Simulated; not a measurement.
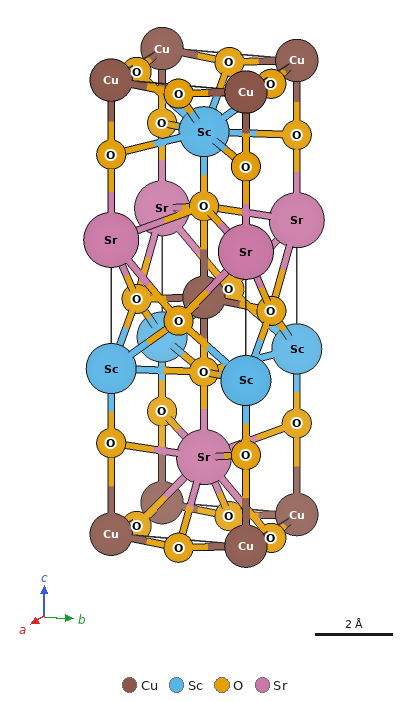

**Figure 1.** The input geometry (ball-and-stick view of the cell 2 times as large as that of the calculation, set on its symmetry axes, seen slightly off an axis). An atom can appear more than once, as a periodic image.

# SrScCuO4: geometry relaxation (part 1 of 2)

System: SrScCuO4 (I4mm, 7 atoms in the cell).
Method: DFT PBE+U, scalar-relativistic, plane waves, PAW, Ueff = 4 eV on Cu d, no spin polarisation.

The structure derives from a Materials Project entry. It belongs to a series of runs on one base structure; here: La -> Sc on all its sites, cell and atoms relaxed.

### The input
```yaml
crystal:
  lattice:
    - [-1.8701913261, 1.8701913261, 6.0676233329]
    - [1.8701913261, -1.8701913261, 6.0676233329]
    - [1.8701913261, 1.8701913261, -6.0676233329]
  atoms:
    - { symbol: Cu, position: [-0.0023902053, -0.0023902053, 0.0] }
    - { symbol: Sc, position: [0.3624754364, 0.3624754364, 0.0] }
    - { symbol: O, position: [0.9810597626, 0.4810597626, 0.5] }
    - { symbol: O, position: [0.4810597626, 0.9810597626, 0.5] }
    - { symbol: O, position: [0.8335794794, 0.8335794794, 0.0] }
    - { symbol: O, position: [0.1984279133, 0.1984279133, 0.0] }
    - { symbol: Sr, position: [0.6457878508, 0.6457878508, 0.0] }
basis:
  ecutwfc: 420
kpoints:
  mp_grid: { grid: [12, 12, 12] }
hamiltonian:
  xc: pbe
  hubbard: { sites: [{ species: Cu, l: d, u_eff: 4.0 }] }
scf:
  occupations: { method: gaussian, width: 0.05 }
output:
  forces: true
  stress: true
  eigenvalues: true
  write_density: true
  write_potential: true
  elf: true
  volumetric_format: npy
relax:
  adjacent_minimum: "off"
  f_tol: 0.01
  max_steps: 50
  cell: { stress_tol: 0.1 }
```

Machine: 8 threads of Intel Xeon (Granite Rapids), 32 GiB of memory available, shared host.

Launched with:
```bash
dft run input.yaml --threads 8 --pin off --max-ram 14336MiB --backend cpu --events-out ev --progress --plain --runs-dir out
```

### Output
```
basis.fft_grid_basis auto: the FFT boxes are laid along the combinations [[1, -1, 0], [0, 1, 0], [1, 0, 1]] of the cell's own vectors, 5.290, 6.619 and 3.740 Å long. The dense box has 36×45×27 points. Along the cell's own vectors, as sized, it would have 45×45×45, 2.08 times as many. Of the 8 symmetry operations that the crystal satisfies within crystal.symmetry.tolerance (time reversal apart; of a slab, those that keep its plane) the dense box along the cell's own vectors carries 8, and the one as laid loses 7 of those. basis.fft_grid_basis: typed keeps the cell's own vectors: state it where this run's energies or levels are differenced outside the engine with another run's, or held beside a run that keeps those vectors. Those combinations have planes normal to reciprocal vector 3, as the cell's own vectors have. Each planar average written beside output.write_density, output.write_potential has a row for each plane of the box: 27. The volumetric files lie along those combinations, not along the cell's own vectors: a cube or XSF file states them, and fields.json those of NumPy files.
Cu: projections on atomic orbitals take those of the free atom [Ne] 3s2 3p6 3d10 4s1, of charge +0.00 (hamiltonian.pseudopotentials.projection_atoms); the dataset's partial waves leave at most 2.0e-6 of an orbital's norm unspanned inside its sphere
Sc: projections on atomic orbitals take those of the free atom [Ne] 3s2 3p6 3d1 4s2, of charge +0.00 (hamiltonian.pseudopotentials.projection_atoms); the dataset's partial waves leave at most 3.7e-7 of an orbital's norm unspanned inside its sphere
O: projections on atomic orbitals take those of the free atom [He] 2s2 2p4, of charge +0.00 (hamiltonian.pseudopotentials.projection_atoms); the dataset's partial waves leave at most 1.9e-8 of an orbital's norm unspanned inside its sphere
Sr: projections on atomic orbitals take those of the free atom [Ar 3d10] 4s2 4p6 5s2, of charge +0.00 (hamiltonian.pseudopotentials.projection_atoms); the dataset's partial waves leave at most 2.8e-6 of an orbital's norm unspanned inside its sphere
Engine: dft, x86_64-unknown-linux-gnu
Pseudopotentials: kind: paw
Pseudopotential: Cu, paw, valence charge 19, recommended cutoff 420 eV (normal), Cu.paw
Pseudopotential: Sc, paw, valence charge 11, recommended cutoff 420 eV (normal), Sc.paw
Pseudopotential: O, paw, valence charge 6, recommended cutoff 420 eV (normal), O.paw
Pseudopotential: Sr, paw, valence charge 10, recommended cutoff 420 eV (normal), Sr.paw
Functional definition: PBE
  parameter kappa = 0.804
  parameter beta = 0.06672455060314922
  exchange = pbe_x(kappa = kappa, mu = beta*pi^2/3)
  correlation = pbe_c(beta = beta)
Crystal: 7 atoms, lattice volume = 84.889 Å³
Basis set: ecut = 420 eV, 1633 PW (Γ), FFT grids on a1−a2, a2, a1+a3, exchange–correlation on 72×90×54 points (8 copies of the dense FFT grid, shifted against one another)
Bands: 39, of which v1, the nominal top of the filled ones, is band 32 counted from 1 (31 counted from 0)
Symmetry: 8 space group operations
Space group: I4mm (ITA 107), of the structure as read, at distance tolerance 4.4e-5 Å
k-points: 163 of 1728 (time reversal used)
Non-local potential: Cu, projectors of the file, l = 0: 3, l = 1: 2, l = 2: 3, l = 3: 1
Non-local potential: Sc, projectors of the file, l = 0: 3, l = 1: 2, l = 2: 3, l = 3: 1
Non-local potential: O, projectors of the file, l = 0: 2, l = 1: 2, l = 2: 1
Non-local potential: Sr, projectors of the file, l = 0: 3, l = 1: 2, l = 2: 2
PAW form: soft (Blöchl's): semilocal exchange-correlation on the pseudo side does not see the compensation charge
PAW one-centre angular grid: Cu, 590 points (default); XC on 64 Gauss nodes
PAW one-centre angular grid: Sc, 590 points (default); XC on 64 Gauss nodes
PAW one-centre angular grid: O, 110 points (default); XC on 64 Gauss nodes
PAW one-centre angular grid: Sr, 110 points (default); XC on 64 Gauss nodes
Initial density: superposition of atomic densities (chi_scale 0.1, normalization cell, long waves of neutral atoms under a Hubbard term (reshape's long-wave potential 0.11 eV rms, cloud 2.61 Å wide))
Initial wavefunctions: pseudopotential atomic-orbital guess
Functional: x = pbe(κ = 0.804, μ = 0.2195149727645171), c = pbe(β = 0.06672455060314922)
SCF iter   1: F=—  HF=-14579.264267 eV  |F-HF|=—  |Δ(HF+E_count)|=         —  Δρ=7.65e-2  dr2=6.44e0  ethr=3.10e-3  ⟨swp⟩=7.3  Hψ=28425  notcnv=0  defer=17
preconditioner: auto → Kerker (q_TF=auto, 2.603 Å⁻¹)  [metal: Δε(μ)=0.010 eV  Ē_g=13.213 eV  σ=0.050 eV  W_gap=0.12  n_scr=32 (ndim 8)  ℏωp=29.1 eV  f_vac=0.000  D(μ)=3.17/eV (n_scr^D=32)]
SCF iter   2: F=—  HF=-14578.754985 eV  |F-HF|=—  |Δ(HF+E_count)|=   5.09e-1  Δρ=3.45e-2  dr2=2.13e0  ethr=3.10e-3  ⟨swp⟩=2.2  Hψ=11218  notcnv=0  defer=218
SCF iter   3: F=—  HF=-14578.516545 eV  |F-HF|=—  |Δ(HF+E_count)|=   2.38e-1  Δρ=4.04e-2  dr2=1.85e0  ethr=3.10e-3  ⟨swp⟩=2.3  Hψ=11453  notcnv=0  defer=201
SCF iter   4: F=—  HF=-14578.330486 eV  |F-HF|=—  |Δ(HF+E_count)|=   1.86e-1  Δρ=4.83e-2  dr2=1.43e0  ethr=2.89e-3  ⟨swp⟩=2.2  Hψ=11949  notcnv=0  defer=169
SCF iter   5: F=—  HF=-14578.143199 eV  |F-HF|=—  |Δ(HF+E_count)|=   1.87e-1  Δρ=1.47e-2  dr2=2.32e-1  ethr=2.23e-3  ⟨swp⟩=2.0  Hψ=10778  notcnv=0  defer=165
SCF iter   6: F=—  HF=-14578.145753 eV  |F-HF|=—  |Δ(HF+E_count)|=   2.55e-3  Δρ=1.38e-2  dr2=1.97e-1  ethr=3.63e-4  ⟨swp⟩=2.3  Hψ=9975  notcnv=0  defer=166
SCF iter   7: F=—  HF=-14578.111040 eV  |F-HF|=—  |Δ(HF+E_count)|=   3.47e-2  Δρ=2.93e-3  dr2=1.35e-2  ethr=3.08e-4  ⟨swp⟩=2.0  Hψ=8917  notcnv=0  defer=163
SCF iter   8: F=—  HF=-14578.112667 eV  |F-HF|=—  |Δ(HF+E_count)|=   1.63e-3  Δρ=1.89e-3  dr2=4.10e-3  ethr=2.11e-5  ⟨swp⟩=2.0  Hψ=9950  notcnv=0  defer=163
SCF iter   9: F=—  HF=-14578.112842 eV  |F-HF|=—  |Δ(HF+E_count)|=   1.76e-4  Δρ=1.37e-3  dr2=1.66e-3  ethr=6.41e-6  ⟨swp⟩=2.0  Hψ=9612  notcnv=0  defer=163
SCF iter  10: F=—  HF=-14578.112685 eV  |F-HF|=—  |Δ(HF+E_count)|=   1.57e-4  Δρ=6.53e-4  dr2=3.39e-4  ethr=2.60e-6  ⟨swp⟩=2.0  Hψ=9456  notcnv=0  defer=163
SCF iter  11: F=—  HF=-14578.112723 eV  |F-HF|=—  |Δ(HF+E_count)|=   3.79e-5  Δρ=2.43e-4  dr2=4.65e-5  ethr=5.30e-7  ⟨swp⟩=2.0  Hψ=9412  notcnv=0  defer=163
SCF iter  12: F=—  HF=-14578.112747 eV  |F-HF|=—  |Δ(HF+E_count)|=   2.37e-5  Δρ=7.87e-5  dr2=4.88e-6  ethr=7.27e-8  ⟨swp⟩=2.0  Hψ=9637  notcnv=0  defer=163
SCF iter  13: F=—  HF=-14578.112750 eV  |F-HF|=—  |Δ(HF+E_count)|=   2.61e-6  Δρ=1.27e-4  dr2=1.09e-5  ethr=7.62e-9  ⟨swp⟩=2.0  Hψ=11438  notcnv=0  defer=163
SCF iter  14: F=—  HF=-14578.112748 eV  |F-HF|=—  |Δ(HF+E_count)|=   1.42e-6  Δρ=2.41e-5  dr2=1.01e-6  ethr=7.62e-9  ⟨swp⟩=2.0  Hψ=11288  notcnv=0  defer=163
SCF iter  15: F=—  HF=-14578.112749 eV  |F-HF|=—  |Δ(HF+E_count)|=   3.53e-7  Δρ=8.45e-6  dr2=2.44e-7  ethr=1.58e-9  ⟨swp⟩=2.0  Hψ=9084  notcnv=0  defer=163
SCF iter  16: F=-14578.112748 eV  HF=-14578.112749 eV  |F-HF|=7.79e-8  |Δ(HF+E_count)|=   1.21e-8  Δρ=6.92e-6  dr2=9.80e-8  ethr=1.56e-10  ⟨swp⟩=17.2  Hψ=47880  notcnv=0
SCF 1 converged in 16 iterations: F = -14578.112748 eV  dr2 = 9.80e-8
  greatest PAW one-centre occupation: 1.000 electrons in one spin orbital (limit 2), on the Cu atom at site 0 (counted from 0), in its partial waves of l = 0
relax step   1: F+E_penalty+E_count = -14578.11274844 eV  Δ(F+E_penalty+E_count) = +0.000e0 eV  max|allowed force component| = 2.356e-2 eV/Å  Δτ_max = 0.0000 Å  P = +0.010 GPa  Ω = 84.889 Å³  (16 SCF iters, dr2 threshold 1.00e-7 eV, accepted)
Crystal: 7 atoms, lattice volume = 84.913 Å³
Initial density: handed on by an earlier stage of this run
Initial wavefunctions: those handed on with the density
iter 1 solved again at ethr=1.64e-7 eV; its pass at ethr=3.10e-3 eV (dr2=1.05e-4 eV) is discarded
SCF iter   1: F=—  HF=-14578.112750 eV  |F-HF|=—  |Δ(HF+E_count)|=         —  Δρ=4.01e-4  dr2=1.07e-4  ethr=1.64e-7  ⟨swp⟩=1.4  Hψ=22583  notcnv=0
preconditioner: auto → Kerker (q_TF=auto, 2.603 Å⁻¹)  [metal: Δε(μ)=0.022 eV  Ē_g=13.495 eV  σ=0.050 eV  W_gap=0.25  n_scr=32 (ndim 8)  ℏωp=29.1 eV  f_vac=0.008  D(μ)=2.19/eV (n_scr^D=12)]
SCF iter   2: F=—  HF=-14578.112748 eV  |F-HF|=—  |Δ(HF+E_count)|=   2.33e-6  Δρ=2.49e-4  dr2=2.80e-5  ethr=1.64e-7  ⟨swp⟩=2.0  Hψ=8741  notcnv=0
SCF iter   3: F=—  HF=-14578.112740 eV  |F-HF|=—  |Δ(HF+E_count)|=   7.42e-6  Δρ=1.45e-4  dr2=1.53e-5  ethr=4.37e-8  ⟨swp⟩=2.0  Hψ=11407  notcnv=0
SCF iter   4: F=—  HF=-14578.112739 eV  |F-HF|=—  |Δ(HF+E_count)|=   1.39e-6  Δρ=6.67e-5  dr2=5.67e-6  ethr=2.39e-8  ⟨swp⟩=1.1  Hψ=6395  notcnv=0
SCF iter   5: F=—  HF=-14578.112738 eV  |F-HF|=—  |Δ(HF+E_count)|=   6.89e-7  Δρ=2.14e-5  dr2=1.25e-6  ethr=8.86e-9  ⟨swp⟩=1.0  Hψ=6364  notcnv=0
SCF iter   6: F=—  HF=-14578.112738 eV  |F-HF|=—  |Δ(HF+E_count)|=   1.94e-7  Δρ=2.16e-5  dr2=4.47e-7  ethr=1.95e-9  ⟨swp⟩=2.1  Hψ=9200  notcnv=0
SCF iter   7: F=—  HF=-14578.112738 eV  |F-HF|=—  |Δ(HF+E_count)|=   1.01e-7  Δρ=7.25e-6  dr2=7.13e-8  ethr=6.99e-10  ⟨swp⟩=2.0  Hψ=8725  notcnv=0
SCF iter   8: F=-14578.112738 eV  HF=-14578.112738 eV  |F-HF|=2.64e-8  |Δ(HF+E_count)|=   1.22e-9  Δρ=5.84e-6  dr2=3.45e-8  ethr=5.42e-11  ⟨swp⟩=8.8  Hψ=40981  notcnv=0
SCF 2 converged in 8 iterations: F = -14578.112738 eV  dr2 = 3.45e-8
relax step   2: F+E_penalty+E_count = -14578.11273785 eV  Δ(F+E_penalty+E_count) = +1.060e-5 eV  max|allowed force component| = 1.822e-2 eV/Å  Δτ_max = 0.0022 Å  P = +0.008 GPa  Ω = 84.913 Å³  energy of the carried Pulay correction = -9.144e-5 eV  (8 SCF iters, dr2 threshold 3.47e-8 eV, accepted)
Crystal: 7 atoms, lattice volume = 84.952 Å³
iter 1 solved again at ethr=2.22e-7 eV; its pass at ethr=3.10e-3 eV (dr2=1.42e-4 eV) is discarded
SCF iter   1: F=—  HF=-14578.112650 eV  |F-HF|=—  |Δ(HF+E_count)|=         —  Δρ=3.90e-4  dr2=1.48e-4  ethr=2.22e-7  ⟨swp⟩=2.0  Hψ=25180  notcnv=0
preconditioner: auto → Kerker (q_TF=auto, 2.603 Å⁻¹)  [metal: Δε(μ)=0.022 eV  Ē_g=13.495 eV  σ=0.050 eV  W_gap=0.24  n_scr=32 (ndim 8)  ℏωp=29.1 eV  f_vac=0.008  D(μ)=2.18/eV (n_scr^D=12)]
SCF iter   2: F=—  HF=-14578.112638 eV  |F-HF|=—  |Δ(HF+E_count)|=   1.18e-5  Δρ=2.15e-4  dr2=3.31e-5  ethr=2.22e-7  ⟨swp⟩=2.0  Hψ=7660  notcnv=0
SCF iter   3: F=—  HF=-14578.112634 eV  |F-HF|=—  |Δ(HF+E_count)|=   3.99e-6  Δρ=1.22e-4  dr2=2.38e-5  ethr=5.18e-8  ⟨swp⟩=2.0  Hψ=8579  notcnv=0
SCF iter   4: F=—  HF=-14578.112634 eV  |F-HF|=—  |Δ(HF+E_count)|=   2.01e-7  Δρ=1.17e-4  dr2=1.02e-5  ethr=3.72e-8  ⟨swp⟩=2.0  Hψ=9191  notcnv=0
SCF iter   5: F=—  HF=-14578.112635 eV  |F-HF|=—  |Δ(HF+E_count)|=   1.24e-6  Δρ=4.35e-5  dr2=2.16e-6  ethr=1.59e-8  ⟨swp⟩=2.0  Hψ=8789  notcnv=0
SCF iter   6: F=—  HF=-14578.112635 eV  |F-HF|=—  |Δ(HF+E_count)|=   2.71e-7  Δρ=2.03e-5  dr2=4.41e-7  ethr=3.37e-9  ⟨swp⟩=2.8  Hψ=10074  notcnv=0
SCF iter   7: F=—  HF=-14578.112635 eV  |F-HF|=—  |Δ(HF+E_count)|=   6.07e-8  Δρ=7.24e-6  dr2=6.58e-8  ethr=6.90e-10  ⟨swp⟩=2.0  Hψ=8724  notcnv=0
SCF iter   8: F=-14578.112635 eV  HF=-14578.112635 eV  |F-HF|=9.59e-9  |Δ(HF+E_count)|=   9.50e-9  Δρ=4.63e-6  dr2=2.07e-8  ethr=3.24e-11  ⟨swp⟩=9.0  Hψ=41322  notcnv=0
SCF 3 converged in 8 iterations: F = -14578.112635 eV  dr2 = 2.07e-8
relax step   3: F+E_penalty+E_count = -14578.11263496 eV  Δ(F+E_penalty+E_count) = +1.029e-4 eV  max|allowed force component| = 5.600e-3 eV/Å  Δτ_max = 0.0025 Å  P = -0.012 GPa  Ω = 84.952 Å³  energy of the carried Pulay correction = -2.359e-4 eV  (8 SCF iters, dr2 threshold 2.08e-8 eV, accepted)
Initial wavefunctions: pseudopotential atomic-orbital guess (no wavefunctions were taken with the density)
iter 1 solved again at ethr=1.14e-6 eV; its pass at ethr=3.10e-3 eV (dr2=7.30e-4 eV) is discarded
SCF iter   1: F=—  HF=-14578.112861 eV  |F-HF|=—  |Δ(HF+E_count)|=         —  Δρ=5.20e-5  dr2=8.91e-8  ethr=1.14e-6  ⟨swp⟩=3.4  Hψ=44194  notcnv=0
eigensolver tolerance schedule: the retry pair's looser diagonalisation over-reported the residual by 8199.00 of it (diagonalisation noise at an unbounded share of the residual, at the tolerance the schedule requests for it); recorded, not acted on — ethr = c·dr2/N_el stays at c = 1.0e-1
preconditioner: auto → Kerker (q_TF=auto, 2.603 Å⁻¹)  [metal: Δε(μ)=0.022 eV  Ē_g=13.496 eV  σ=0.050 eV  W_gap=0.25  n_scr=32 (ndim 8)  ℏωp=29.1 eV  f_vac=0.008  D(μ)=2.18/eV (n_scr^D=12)]
SCF iter   2: F=—  HF=-14578.112881 eV  |F-HF|=—  |Δ(HF+E_count)|=   1.97e-5  Δρ=2.71e-5  dr2=3.94e-8  ethr=1.39e-10  ⟨swp⟩=3.9  Hψ=17692  notcnv=0
SCF iter   3: F=—  HF=-14578.112886 eV  |F-HF|=—  |Δ(HF+E_count)|=   4.75e-6  Δρ=1.36e-5  dr2=2.55e-8  ethr=6.15e-11  ⟨swp⟩=2.0  Hψ=11587  notcnv=0
SCF iter   4: F=—  HF=-14578.112887 eV  |F-HF|=—  |Δ(HF+E_count)|=   1.20e-6  Δρ=4.08e-6  dr2=5.24e-9  ethr=3.98e-11  ⟨swp⟩=2.0  Hψ=9529  notcnv=0
SCF iter   5: F=—  HF=-14578.112887 eV  |F-HF|=—  |Δ(HF+E_count)|=   9.29e-8  Δρ=1.05e-6  dr2=1.54e-9  ethr=8.19e-12  ⟨swp⟩=2.3  Hψ=9422  notcnv=0
SCF iter   6: F=—  HF=-14578.112887 eV  |F-HF|=—  |Δ(HF+E_count)|=  6.48e-10  Δρ=8.14e-7  dr2=7.31e-10  ethr=2.41e-12  ⟨swp⟩=2.5  Hψ=8795  notcnv=0
SCF iter   7: F=—  HF=-14578.112887 eV  |F-HF|=—  |Δ(HF+E_count)|=   2.14e-9  Δρ=5.46e-7  dr2=4.31e-10  ethr=1.14e-12  ⟨swp⟩=2.0  Hψ=9790  notcnv=0
SCF iter   8: F=-14578.112887 eV  HF=-14578.112887 eV  |F-HF|=3.27e-11  |Δ(HF+E_count)|=  7.28e-12  Δρ=2.20e-7  dr2=4.98e-11  ethr=1.00e-12  ⟨swp⟩=6.7  Hψ=30578  notcnv=0
SCF 4 converged in 8 iterations: F = -14578.112887 eV  dr2 = 4.98e-11
relax step   4: F+E_penalty+E_count = -14578.11288691 eV  Δ(F+E_penalty+E_count) = -2.520e-4 eV  max|allowed force component| = 5.658e-3 eV/Å  Δτ_max = 0.0000 Å  P = -0.008 GPa  Ω = 84.952 Å³  stress off target by 3.54e-2 GPa  SCF on the basis re-selected at this cell (its energy is not comparable with the rows above)  (8 SCF iters)
```

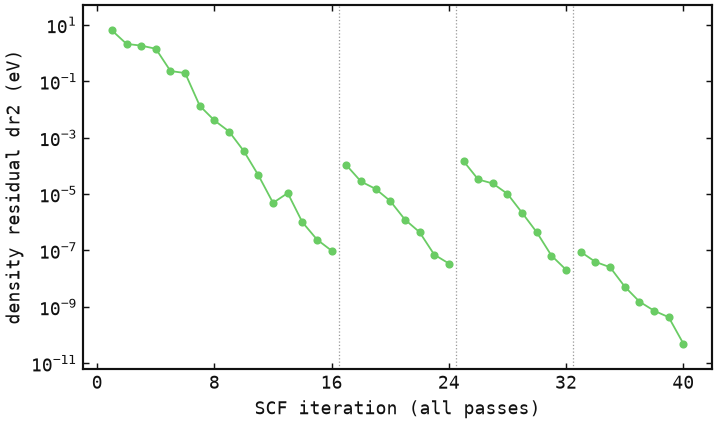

**Figure 2.** Convergence of the self-consistent field: density residual dr2 against the SCF iteration. The dotted lines part the SCF passes of the relaxation: geometry steps, rejected trials and re-solves on a re-selected basis. The passes take 16, 8, 8 and 8 iterations.

The PBE+U cell relaxation behind this (7 atoms in its input) took 23 s of wall time on 8 threads of Intel Xeon 6975P-C (Granite Rapids). The machine was shared with other jobs. The program was a development build.
